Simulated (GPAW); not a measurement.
# The S K absorption edge of TaS₂, by direction of the field

TaS₂, trigonal, space group R3̄m (No. 166), with a = 3.320 Å and c = 18.290 Å. The absorbing S atom has three Ta at 2.45 Å as nearest neighbours. GPAW gave the spectrum, with LDA and dipole transitions into the empty bands. One of the 9 atoms of the repeated cell carries a core hole, and the excited electron sits in the lowest empty state. The lines are broadened by a Gaussian of 0.9 eV full width that widens to 3.5 eV at 25 eV.

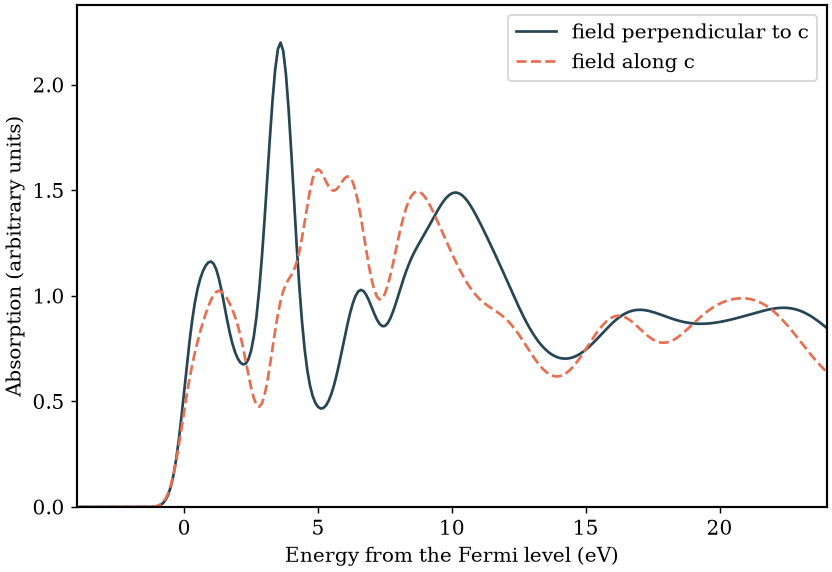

The highest maximum belongs to the field perpendicular to c, at 3.6 eV; the curve for the field along c peaks at 5.0 eV with 73 % of that height. The 1s level is round, so the dependence on direction comes from the empty p states alone. The curves are means over the equivalent atoms of the cell. Only 5.8 Å part a hole from its images, so a larger cell could change the shape somewhat. This is not the usual form of TaS₂, which has the space group P6₃/mmc.

Values given without a source come from calculations.

What the underlying runs cost (GPAW, LDA, TaS2, cutoff 430 eV), all on 4 MPI ranks of Intel Xeon 6975P-C (Granite Rapids), shared host:

| run | atoms | k-mesh | spectrum's k-mesh | empty bands | core hole | wall time |
| --- | --- | --- | --- | --- | --- | --- |
| SCF | 3 | 9×9×9 | – | – | – | 28 s |
| core-level spectrum | 9 | 4×4×4 | 5×5×4 | 122 | XCH | 83 s |
